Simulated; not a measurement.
# NbP: zone-centre modes as displacements

NbP in the tetragonal space group I4₁md, with a = 3.335 Å and c = 11.411 Å. The arrows show how the atoms move in three of the vibrations at the zone centre; half a period later all arrows turn round. Modes computed with r²SCAN+rvv10 by finite displacements in a 1 × 1 × 1 supercell (a plane-wave cutoff of 500 eV and 22 × 22 × 22 k-points for the unit cell), at the computed lattice constants.

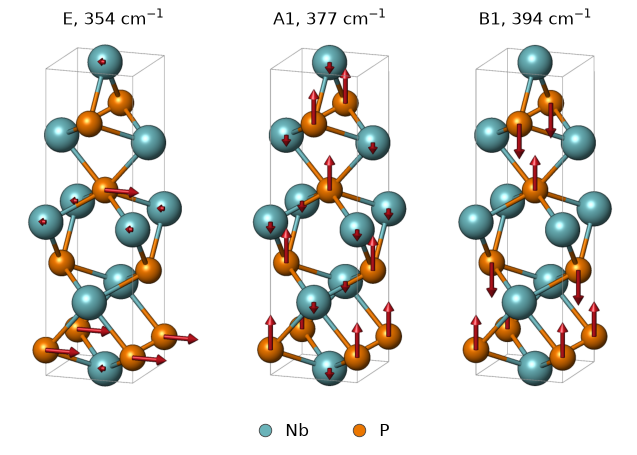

The E mode at 354 cm⁻¹ is twofold, so the motion can also point elsewhere; in it P has 85 % of the kinetic energy. The A1 mode at 377 cm⁻¹: P has 75 % of the kinetic energy. The B1 mode at 394 cm⁻¹: only P atoms move.

Cost of the run (finite-displacement phonons, r2SCAN+rVV10, NbP, 4 atoms, k-mesh 22×22×22, cutoff 500 eV, supercell 1×1×1): 25 min of wall time on 4 threads of Arm Neoverse V1, shared host.
